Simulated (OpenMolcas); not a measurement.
# Run report: Ni²⁺, multiconfigurational calculation

Ni²⁺, among 6 point charges of −2 e at 1.66 Å, trigonal antiprism (D3d), axial distortion 1.03, whose field is part of the energies. Computed at this level: state-averaged CASSCF, active space 8 electrons in the shell 3d, basis ANO-RCC-VTZP, DKH2 scalar Hamiltonian, spin-orbit coupling by RASSI with atomic mean-field integrals (OpenMolcas).

## Input file
```
&GATEWAY
Coord
1

Ni 0.0 0.0 0.0
Basis=ANO-RCC-VTZP
Group=XYZ
NoMove
AngMom=0.0 0.0 0.0
AMFI
XField
3 Angstrom 0
0.000000 1.382291 0.919169 -2.000000
1.197099 -0.691146 0.919169 -2.000000
1.197099 0.691146 -0.919169 -2.000000
&SEWARD
&RASSCF
FileOrb=start.orb
Symmetry=1
Spin=3
nActEl=8 0 0
Inactive=3 6
Ras2=5 0
CIRoot=10 10 1
SDav=10
CIMx=300
Iter=120 100
PrWF=0.3
OrbListing=Nothing
MaxOrb=0
SupSym
1
15 4 5 6 7 8 12 13 14 15 16 17 18 19 20 21
0
>>> COPY $Project.JobIph JOB001
&RASSCF
FileOrb=start.orb
Symmetry=1
Spin=1
nActEl=8 0 0
Inactive=3 6
Ras2=5 0
CIRoot=15 15 1
SDav=15
CIMx=300
Iter=120 100
PrWF=0.3
OrbListing=Nothing
MaxOrb=0
SupSym
1
15 4 5 6 7 8 12 13 14 15 16 17 18 19 20 21
0
>>> COPY $Project.JobIph JOB002
&RASSI
NrOfJobIphs=2 10 15
1 2 3 4 5 6 7 8 9 10
1 2 3 4 5 6 7 8 9 10 11 12 13 14 15
IphNames
JOB001
JOB002
EJob
SpinOrbit
DIPRint=1.0
SOCoupling=1000.0
Subsets=2
Property=9
'ANGMOM' 1 'ANGMOM' 2 'ANGMOM' 3 'MLTPL  1' 1 'MLTPL  1' 2 'MLTPL  1' 3
'AMFI' 1 'AMFI' 2 'AMFI' 3
SOProperty=3
'ANGMOM' 1 'ANGMOM' 2 'ANGMOM' 3
```

The file start.orb holds starting orbitals from an earlier step. A driver script formed the levels outside the program, from RASSI's spin-orbit matrix and the active-space energies, averaged over the components of each term or state.

Hardware: 1 CPU thread, shared host.

Run as:
```bash
OMP_NUM_THREADS=1 MOLCAS_MEM=1689 MOLCAS_PROJECT=a pymolcas a.inp > a.log  # once for each step of the input, in one work folder
```

## Output (extracts)
```
--- SEWARD ---
Basis set label: NI.ANO-RCC...6S5P3D2F1G.

      Electronic valence basis set:
      ------------------
      Associated Effective Charge  28.000000 au
      Associated Actual Charge     28.000000 au
      Nuclear Model: Point charge

      Shell  nPrim  nBasis  Cartesian Spherical Contaminant
         s      21       6        X
         p      15       5        X
         d      10       3                 X
         f       6       2                 X
         g       4       1                 X
                  Relativistic Douglas-Kroll-Hess integrals:
                    - DKH order of Hamiltonian: 2
                    - DKH order of Properties : 0
                  Atomic mean-field integrals
--- RASSCF ---
Wave function specifications:
      -----------------------------

      Number of closed shell electrons          18
      Number of electrons in active shells       8
      Max number of holes in RAS1 space          0
      Max nr of electrons in RAS3 space          0
      Number of inactive orbitals                9
      Number of active orbitals                  5
      Number of secondary orbitals              45
      Spin quantum number                      1.0
      State symmetry                             1
Orbital specifications:
      -----------------------

      Symmetry species                           1   2
                                                ag  au
      Frozen orbitals                            0   0
      Inactive orbitals                          3   6
      Active orbitals                            5   0
      RAS1 orbitals                              0   0
      RAS2 orbitals                              5   0
      RAS3 orbitals                              0   0
      Secondary orbitals                        22  23
      Deleted orbitals                           0   0
      Number of basis functions                 30  29
      Number of CSFs                            10
      Number of root(s) required                10
      Iter CI   SX   CI       RASSCF       Energy    max ROT     max BLB   max BLB  Level Ln srch  Step   QN
          iter iter root      energy       change     param      element    value   shift minimum  type update
 Nr of preliminary CI iterations:   1
      Total energies have been shifted. Add                -1000.00 au
        1   1   13    0  -525.77609520    0.00E+00   1.02E-01*   5  13 1  3.01E-01*  0.00   0.00    SX    NO
        2   1   14    0  -525.81838938   -4.23E-02*  9.55E-02    6  12 2  2.61E-01*  0.00   0.00    SX    NO
        3   1   13    0  -525.81615211    2.24E-03*  8.24E-02    6  12 2 -2.51E-01*  0.00   0.00    SX    NO
        4   1   14    0  -525.82239732   -6.25E-03*  8.62E-02    6  12 2  2.47E-01*  0.00   0.00    SX    NO
        5   1   13    0  -525.81775284    4.64E-03* -2.72E-02    6  12 2 -2.49E-01*  0.00   0.49    LS   YES
        6   1   13    0  -525.86320439   -4.55E-02* -3.14E-02    6  12 2 -9.02E-02*  0.00   1.61    SX   YES
        7   1   13    0  -525.86614635   -2.94E-03*  2.53E-02    6  12 2  7.48E-02*  0.00   0.56    SX   YES
        8   1   12    0  -525.86720675   -1.06E-03* -2.24E-02    6  12 2 -6.37E-02*  0.00   0.53    SX   YES
        9   1   13    0  -525.86805372   -8.47E-04* -2.00E-02    6  12 2  5.67E-02*  0.00   0.53    SX   YES
       10   1   12    0  -525.86845670   -4.03E-04* -1.84E-02    6  12 2 -5.15E-02*  0.00   0.52    SX   YES
        ...
       32   1   12    0  -525.87006774    7.30E-07*  7.50E-03    6  12 2 -2.85E-02*  0.00   0.50    SX   YES
       33   1   12    0  -525.87065278   -5.85E-04*  2.16E-03    6  12 2  1.18E-02*  0.00   0.71    QN   YES
       34   1    7    0  -525.87077097   -1.18E-04* -2.17E-05    6  19 1  5.83E-05   0.00   1.00    QN   YES
       35   1    5    0  -525.87077097   -6.04E-09   2.24E-06    3  12 2  8.21E-06   0.00   1.03    QN   YES
      Convergence after 35 iterations
       36   1    5    0  -525.87077097   -8.32E-11   2.24E-06    6  14 1  1.28E-06   0.00   1.03    QN   YES
      Natural orbitals and occupation numbers for root  1
      sym 1:   1.000545   1.999455   2.000000   1.999455   1.000545
      Natural orbitals and occupation numbers for root  2
      sym 1:   1.500003   1.499997   2.000000   1.500003   1.499997
      Natural orbitals and occupation numbers for root  3
      sym 1:   1.269911   2.000000   1.269911   1.730089   1.730089
::    RASSCF root number  1 Total energy:  -1525.94490717
::    RASSCF root number  2 Total energy:  -1525.90847934
::    RASSCF root number  3 Total energy:  -1525.90453800
::    RASSCF root number  4 Total energy:  -1525.90453797
::    RASSCF root number  5 Total energy:  -1525.87758428
::    RASSCF root number  6 Total energy:  -1525.87758426
::    RASSCF root number  7 Total energy:  -1525.87419912
::    RASSCF root number  8 Total energy:  -1525.81551109
::    RASSCF root number  9 Total energy:  -1525.80018430
::    RASSCF root number 10 Total energy:  -1525.80018419
--- RASSCF ---
Wave function specifications:
      -----------------------------

      Number of closed shell electrons          18
      Number of electrons in active shells       8
      Max number of holes in RAS1 space          0
      Max nr of electrons in RAS3 space          0
      Number of inactive orbitals                9
      Number of active orbitals                  5
      Number of secondary orbitals              45
      Spin quantum number                      0.0
      State symmetry                             1
Orbital specifications:
      -----------------------

      Symmetry species                           1   2
                                                ag  au
      Frozen orbitals                            0   0
      Inactive orbitals                          3   6
      Active orbitals                            5   0
      RAS1 orbitals                              0   0
      RAS2 orbitals                              5   0
      RAS3 orbitals                              0   0
      Secondary orbitals                        22  23
      Deleted orbitals                           0   0
      Number of basis functions                 30  29
      Number of CSFs                            15
      Number of root(s) required                15
      Iter CI   SX   CI       RASSCF       Energy    max ROT     max BLB   max BLB  Level Ln srch  Step   QN
          iter iter root      energy       change     param      element    value   shift minimum  type update
 Nr of preliminary CI iterations:   1
      Total energies have been shifted. Add                -1000.00 au
        1   1    8    0  -525.78541345    0.00E+00  -5.37E-03    8  16 1 -9.91E-03*  0.00   0.00    SX    NO
        2   1   11    0  -525.78549330   -7.99E-05* -3.90E-03    4  12 2 -1.24E-02*  0.00   0.00    SX    NO
        3   1   12    0  -525.78547435    1.90E-05* -4.37E-03    4  12 2  1.20E-02*  0.00   0.00    SX    NO
        4   1   12    0  -525.78544836    2.60E-05* -4.74E-03    4  12 2 -1.34E-02*  0.00   0.00    SX    NO
        5   1   12    0  -525.78541943    2.89E-05*  3.58E-03    4  12 2  1.46E-02*  0.00   0.48    SX   YES
        6   1   11    0  -525.78556676   -1.47E-04*  1.09E-03    4  12 2 -6.44E-03*  0.00   0.69    QN   YES
        7   1    7    0  -525.78560290   -3.61E-05*  1.45E-05    6  14 1  5.28E-05   0.00   1.01    QN   YES
        8   1    4    0  -525.78560290   -3.48E-09  -4.28E-07    1  12 2  1.94E-06   0.00   1.00    QN   YES
      Convergence after  8 iterations
        9   1    4    0  -525.78560290   -1.14E-12  -4.28E-07    4  15 1  3.24E-07   0.00   1.00    QN   YES
      Natural orbitals and occupation numbers for root  1
      sym 1:   1.062613   2.000000   1.937415   1.937360   1.062613
      Natural orbitals and occupation numbers for root  2
      sym 1:   1.062632   1.917533   1.970680   1.986563   1.062593
      Natural orbitals and occupation numbers for root  3
      sym 1:   1.827906   1.728232   1.357815   1.728235   1.357812
::    RASSCF root number  1 Total energy:  -1525.85261924
::    RASSCF root number  2 Total energy:  -1525.85261924
::    RASSCF root number  3 Total energy:  -1525.82686488
::    RASSCF root number  4 Total energy:  -1525.82039990
::    RASSCF root number  5 Total energy:  -1525.82039986
::    RASSCF root number  6 Total energy:  -1525.79959373
::    RASSCF root number  7 Total energy:  -1525.79304836
::    RASSCF root number  8 Total energy:  -1525.79102004
::    RASSCF root number  9 Total energy:  -1525.79102000
::    RASSCF root number 10 Total energy:  -1525.77203644
::    RASSCF root number 11 Total energy:  -1525.77203642
::    RASSCF root number 12 Total energy:  -1525.76169960
::    RASSCF root number 13 Total energy:  -1525.76169951
::    RASSCF root number 14 Total energy:  -1525.75779485
::    RASSCF root number 15 Total energy:  -1525.61119145
--- RASSI ---
SPIN-FREE ENERGIES:
  (Shifted by EMIN (a.u.) =      -1525.9449071736)

 SF State       Relative EMIN(au)   Rel lowest level(eV)    D:o, cm**(-1)      L_eff

     1             0.0000000000        0.0000000000              0.0000         3.0
     2             0.0364278336        0.9912518515           7994.9854         3.0
     3             0.0403691732        1.0985011641           8860.0094         3.0
     4             0.0403692027        1.0985019667           8860.0159         3.0
     5             0.0673228975        1.8319493683          14775.6681         2.9
     6             0.0673229158        1.8319498658          14775.6721         2.9
     7             0.0707080510        1.9240640865          15518.6234         2.9
    11             0.0922879335        2.5112826051          20254.8602         2.5
    12             0.0922879353        2.5112826531          20254.8606         2.5
    13             0.1180422950        3.2120944820          25907.2892         2.3
    14             0.1245072712        3.3880154464          27326.1874         2.3
    15             0.1245073129        3.3880165815          27326.1966         2.3
     8             0.1293960836        3.5210468088          28399.1577         1.1
     9             0.1447228715        3.9381099551          31762.9989         1.2
    10             0.1447229861        3.9381130730          31763.0240         1.2
    16             0.1453134446        3.9541802679          31892.6147         3.9
    17             0.1518588095        4.1322887212          33329.1562         4.0
    18             0.1538871341        4.1874822456          33774.3220         3.9
    19             0.1538871741        4.1874833333          33774.3308         3.9
    20             0.1728707303        4.7040522119          37940.7398         3.7
    21             0.1728707580        4.7040529677          37940.7459         3.7
    22             0.1832075699        4.9853319483          40209.4139         3.8
    23             0.1832076676        4.9853346060          40209.4353         3.8
    24             0.1871123262        5.0915857783          41066.4088         3.8
    25             0.3337157233        9.0808674427          73242.1353         0.3
     Dipole printing threshold changed to   1.00000000E+00
Eigenvalues of complex Hamiltonian:
   -----------------------------------
  (Shifted by EMIN (a.u.) =      -1525.9449071736)

 SO State       Relative EMIN(au)   Rel lowest level(eV)    D:o, cm**(-1)     J-value

     1            -0.0005504275        0.0000000000              0.0000         2.5
     2            -0.0005504271        0.0000000103              0.0001         2.5
     3            -0.0004949552        0.0015094770             12.1748         2.8
     4             0.0358644421        0.9908990818           7992.1401         2.0
     5             0.0358644428        0.9908991000           7992.1402         2.0
     6             0.0359272534        0.9926082622           8005.9256         2.1
     7             0.0390984465        1.0789008243           8701.9220         3.0
     8             0.0390984512        1.0789009524           8701.9230         3.0
     9             0.0403031798        1.1116832882           8966.3304         2.9
    10             0.0403032050        1.1116839723           8966.3359         2.9
    11             0.0410712136        1.1325825515           9134.8943         2.8
    12             0.0412493224        1.1374291395           9173.9847         2.7
    13             0.0638249295        1.7517427044          14128.7577         3.0
    14             0.0654873905        1.7969805715          14493.6258         2.5
    15             0.0665490681        1.8258702913          14726.6371         2.8
    16             0.0665490817        1.8258706621          14726.6400         2.8
    17             0.0695058852        1.9063293833          15375.5834         2.4
    18             0.0695058858        1.9063293982          15375.5835         2.4
    19             0.0717107139        1.9663258296          15859.4874         2.0
    20             0.0717107183        1.9663259475          15859.4883         2.0
    21             0.0721790868        1.9790709033          15962.2833         2.0
    22             0.0929109136        2.5432126503          20512.3934         1.9
    23             0.0929109147        2.5432126815          20512.3936         1.9
    24             0.1167834627        3.1928178051          25751.8123         2.2
    25             0.1232640139        3.3691625875          27174.1289         1.4
    26             0.1232640540        3.3691636784          27174.1377         1.4
    27             0.1299200028        3.5502812725          28634.9496         1.4
    28             0.1299200037        3.5502812964          28634.9498         1.4
    29             0.1304269018        3.5640746975          28746.2011         1.7
    30             0.1441569309        3.9376878215          31759.5941         1.2
    31             0.1441569422        3.9376881276          31759.5966         1.2
    32             0.1449660404        3.9597048132          31937.1731         1.3
    33             0.1449661449        3.9597076560          31937.1961         1.3
    34             0.1451689098        3.9652251705          31981.6978         2.7
    35             0.1460445319        3.9890520605          32173.8747         1.2
    36             0.1465262966        4.0021615463          32279.6098         1.6
    37             0.1519931685        4.1509227082          33479.4495         2.8
    38             0.1540650752        4.2073021638          33934.1805         2.8
    39             0.1540651140        4.2073032195          33934.1890         2.8
    40             0.1730272959        4.7232904748          38095.9069         2.7
    41             0.1730273233        4.7232912200          38095.9129         2.7
Weights of the five most important spin-orbit-free states for each spin-orbit state.

 SO State  Total energy (au)           Spin-free states, spin, and weights
 -------------------------------------------------------------------------------------------------------
    1        -0.000550       1 1.0  0.9874    2 1.0  0.0072    3 1.0  0.0049   15 0.0  0.0004   22 0.0  0.0000
    2        -0.000550       1 1.0  0.9874    2 1.0  0.0072    4 1.0  0.0049   14 0.0  0.0004   23 0.0  0.0000
    3        -0.000495       1 1.0  0.9894    3 1.0  0.0050    4 1.0  0.0050   13 0.0  0.0005   24 0.0  0.0001
    4         0.035864       2 1.0  0.9023    4 1.0  0.0766    7 1.0  0.0091    1 1.0  0.0038    3 1.0  0.0027
    5         0.035864       2 1.0  0.9022    3 1.0  0.0766    7 1.0  0.0091    1 1.0  0.0038    4 1.0  0.0027
    6         0.035927       2 1.0  0.9373    4 1.0  0.0271    3 1.0  0.0271    5 1.0  0.0041    6 1.0  0.0041
    7         0.039098       3 1.0  0.4906    4 1.0  0.4795    5 1.0  0.0135    2 1.0  0.0126    6 1.0  0.0020
    8         0.039098       4 1.0  0.4906    3 1.0  0.4795    6 1.0  0.0135    2 1.0  0.0126    5 1.0  0.0020
    9         0.040303       3 1.0  0.9027    2 1.0  0.0671    4 1.0  0.0092    1 1.0  0.0079    5 1.0  0.0059
   10         0.040303       4 1.0  0.9027    2 1.0  0.0671    3 1.0  0.0092    1 1.0  0.0079    6 1.0  0.0059
   11         0.041071       4 1.0  0.4897    3 1.0  0.4897    1 1.0  0.0099    7 1.0  0.0060    5 1.0  0.0017
   12         0.041249       4 1.0  0.4707    3 1.0  0.4707    2 1.0  0.0565    5 1.0  0.0011    6 1.0  0.0011
```

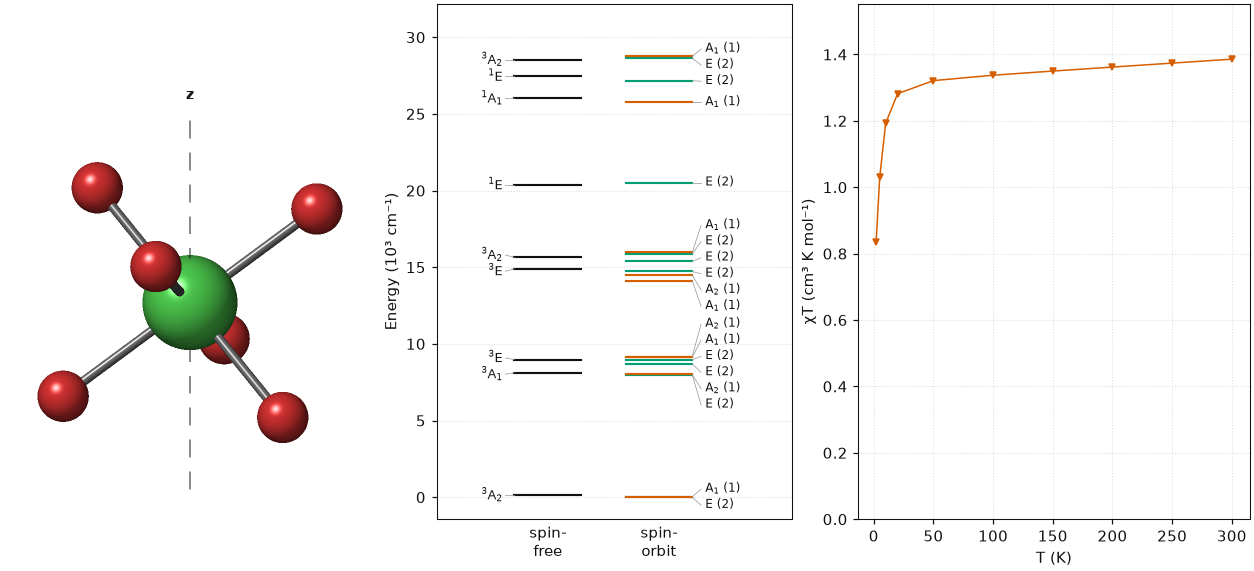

Fig. 1: Ni²⁺ (3d⁸) among 6 point charges of −2 e at 1.66 Å, arranged as: trigonal antiprism (D3d), axial distortion 1.03, with its levels and susceptibility. Labels give the representation in O, Td, D4 or D3 as the site allows (double group for half-integer spin) where it could be assigned and, in brackets, the degeneracy; spin-free states, where drawn, share the zero of the spin-orbit levels. Powder susceptibility by Van Vleck's formula. The ground level is E, doubly degenerate, 100 % from states of spin multiplicity 3. Its principal g values are 0.00, 0.00 and 4.70, easy-axis. The next level lies at 12 cm⁻¹ (A₁). The lowest spin-free state is ³A₂, from the free-ion F term; of the same spin there follow at 7,990 cm⁻¹ (³A₁), 8,860 cm⁻¹ (³E) and 14,800 cm⁻¹ (³E) above it. χT is 0.836 cm³ K mol⁻¹ at 2 K and 1.39 at 300 K, an effective moment of 3.33 μB.

## Results in brief

| quantity | value |
| --- | --- |
| outcome | converged |
| energy of the lowest spin-free term | −1525.94491 hartree |
| energy of the lowest spin-orbit level | −1525.94546 hartree |
| largest spread among components of a term | 0.0 cm⁻¹ |
| wall time | 6.7 s |

## Notes

Without dynamic correlation the splittings between terms come out too large, often by 20 to 50 %. Caveats: point charges lack covalency, field too small at true ligand charges.
